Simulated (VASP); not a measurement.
# Density of states of Al₂Pt

Al₂Pt (space group Fm3̄m, No. 225); a = 5.900 Å. An r²SCAN calculation by VASP (12 × 12 × 12 k-points). The cell was relaxed with r²SCAN. Zero is the Fermi level.

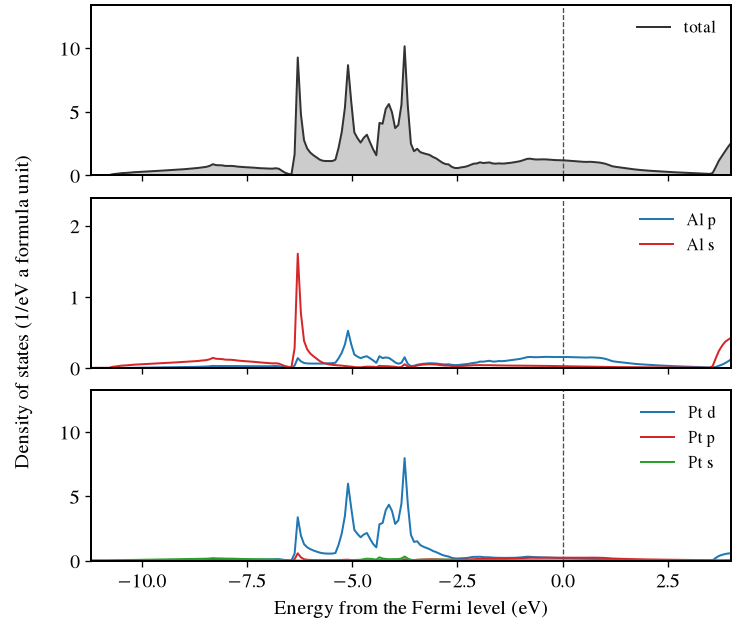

The density of states at the Fermi level is 1.2 per eV and formula unit. By $\gamma = \pi^2 k_B^2 N(E_F)/3$ this means an electronic heat capacity of 2.8 mJ/(mol K²) times the temperature, before electron–phonon coupling raises it. The filled states reach without a break from zero down to about −10.7 eV and hold 16 electrons a formula unit; taken together they are mainly Pt d (about 50 %). Of the uppermost eV alone Pt d makes up only about 20 %. Shares are parts of the total, and like the curves by orbital they count only what lies inside spheres round the atoms. The run leaves out spin–orbit coupling, which for Pt splits and shifts bands noticeably.

Measured cost: 48 s on 2 MPI ranks of Intel Xeon 6975P-C (Granite Rapids), shared host (VASP, SCF and DOS, r2SCAN, Al2Pt, 3 atoms, k-mesh 12×12×12, cutoff 400 eV).
